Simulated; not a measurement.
System: Li₃ClO, space group Pm-3m (No. 221).

Structure:
```cif
data_structure
_symmetry_space_group_name_H-M 'P 1'
_symmetry_Int_Tables_number 1
_cell_length_a 3.9083
_cell_length_b 3.9083
_cell_length_c 3.9083
_cell_angle_alpha 90.000
_cell_angle_beta 90.000
_cell_angle_gamma 90.000
_cell_volume 59.70
loop_
_atom_site_label
_atom_site_type_symbol
_atom_site_fract_x
_atom_site_fract_y
_atom_site_fract_z
_atom_site_occupancy
Cl1 Cl 0.00000 0.00000 0.00000 1
O1 O 0.50000 0.50000 0.50000 1
Li1 Li 0.50000 0.50000 0.00000 1
Li2 Li 0.50000 0.00000 0.50000 1
Li3 Li 0.00000 0.50000 0.50000 1
```

Calculation: all-electron LAPW DFT, no spin polarisation; energies at scaled volumes of the given cell, shape and fractions fixed, counted from the fit's minimum, third-order Birch-Murnaghan fit. Level: PBEsol.

- k mesh: 7×7×7
- occupations: Fermi–Dirac
- smearing width: 0.05 eV
- potentials: all electron LAPW, scalar relativistic
- program settings: basis error eV/atom 0.001

Predict the energy and pressure against volume. The volume takes the values 11.22, 11.46, 11.70, 11.94, 12.18, 12.42, 12.66 Å³/atom.

A third-order Birch–Murnaghan fit gives V0 = 11.31 Å³/atom, B0 = 55.8 GPa and B′ = 4.0. The energy rises from 0.11 meV/atom at volume 11.22 Å³/atom to 23.17 meV/atom at 12.66 Å³/atom. The pressure falls from 0.43 GPa at volume 11.22 Å³/atom to −5.01 GPa at 12.66 Å³/atom, and changes sign near 11.31 Å³/atom.

```csv
volume (Å³/atom),energy (meV/atom),pressure (GPa)
11.22,0.11,0.43
11.46,0.36,-0.73
11.70,2.25,-1.78
11.94,5.61,-2.72
12.18,10.31,-3.56
12.42,16.20,-4.32
12.66,23.17,-5.01
```

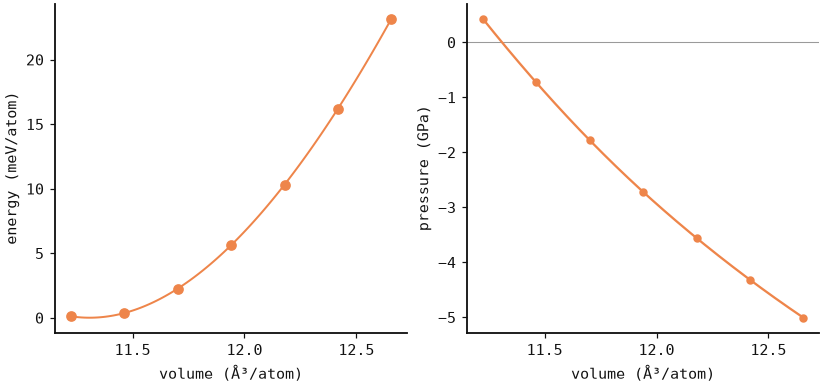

Time and hardware: the PBEsol equation of state behind this (5 atoms in its input) needed 14 s of wall time on 4 threads of Intel Xeon Platinum 8488C (Sapphire Rapids). The host was shared, so the time is rough. The program was a development build.
